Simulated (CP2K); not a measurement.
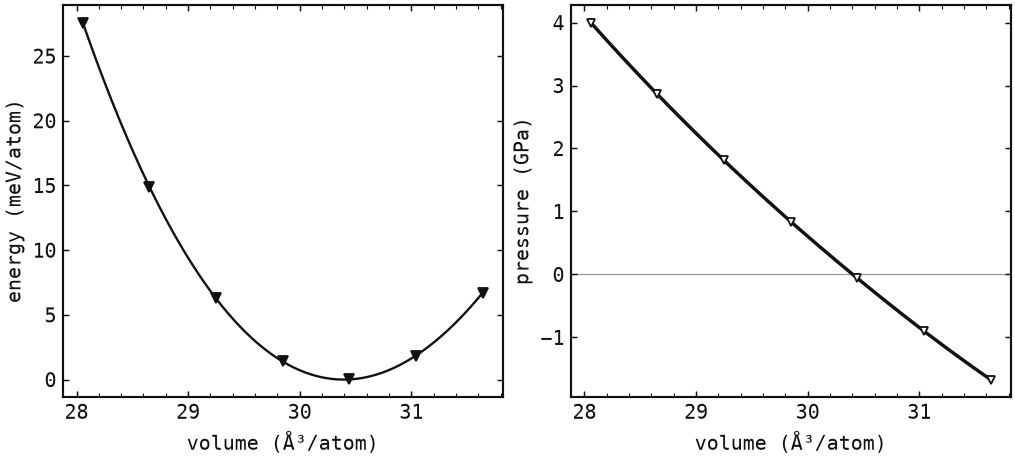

The plot gives the computed energy and pressure against volume for Lu, space group Im-3m (No. 229).

Cell as given: a = 3.385 Å, b = 3.385 Å, c = 3.385 Å, α = 109.47°, β = 109.47°, γ = 109.47°; 1 atom.

How it was computed, with CP2K 2026.2: DFT in Gaussian orbitals with a plane-wave density, no spin polarisation; energies at scaled volumes of the given cell, shape and fractions fixed, counted from the fit's minimum, third-order Birch-Murnaghan fit. Level: PBE.

```csv
setting,value
k mesh,10×10×10
occupations,Fermi–Dirac
smearing width,0.05 eV
potentials,GTH PBE with UZH DZVP basis
density cutoff,6123 eV
program settings,"ngrids 4, basis sets Lu DZVP-MOLOPT-SR-GTH-q25, cutoff ry 450 Ry, rel cutoff ry 60 Ry"
```

> What equilibrium volume and bulk modulus follow from the curve?

A third-order Birch–Murnaghan fit gives V0 = 30.39 Å³/atom, B0 = 44.4 GPa.

> Read off the course of the pressure.

It falls from 4.00 GPa at volume 28.06 Å³/atom to −1.67 GPa at 31.64 Å³/atom, and changes sign near 30.40 Å³/atom.

Run time: the PBE equation of state behind this took 9.1 min of wall time on 4 threads of Arm Neoverse V1. The host was shared with other jobs, which can slow a run.
